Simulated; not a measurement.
# The crystal structure of Sr₅Ta₄O₁₅

Sr₅Ta₄O₁₅, trigonal, space group P3̄c1 (No. 165), a = 5.661 Å and c = 23.049 Å. The picture shows the structure after relaxing cell and atoms with r²SCAN.

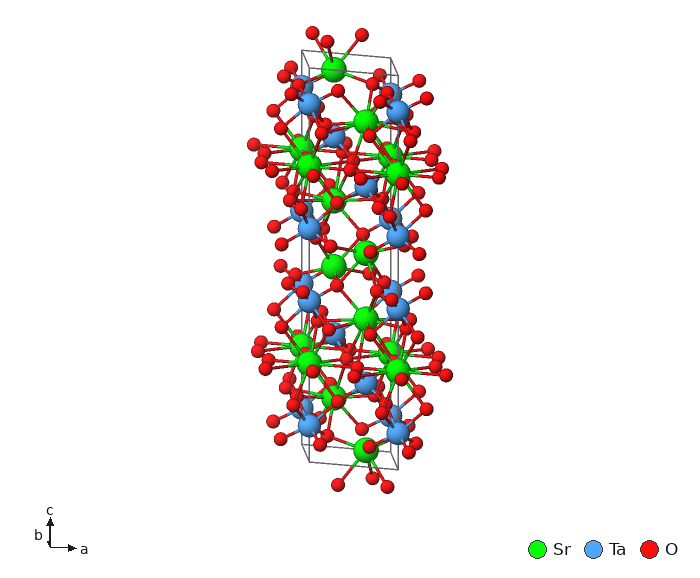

Thin lines mark the conventional cell. Atoms beyond the cell are drawn where they complete the neighbours of those inside.

Of the 10 Sr atoms in the cell, 4 have twelve O neighbours, six at 2.56–2.60 Å and six at 3.03–3.10 Å. 4 have six O neighbours, 2.55–2.57 Å away. The other 2 have twelve O neighbours, nine at 2.60–2.74 Å and three at 3.06 Å, at the corners of a distorted cuboctahedron. Of the 8 Ta atoms in the cell, 4 have six O neighbours, 1.94–2.04 Å away, at the corners of an octahedron. The other 4 have six O neighbours, three at 1.86 Å and three at 2.18 Å. Taken together, the bonds run through the whole crystal in three dimensions.

With 2 formula units in a cell of 639.7 Å³ the density is 7.28 g/cm³. The run says nothing on whether this crystal structure is the stable one.

The run (cell relaxation, r2SCAN, Sr5Ta4O15, 48 atoms, k-mesh 6×6×2, cutoff 500 eV) took 6.2 min on 4 threads of Arm Neoverse V2, shared host.
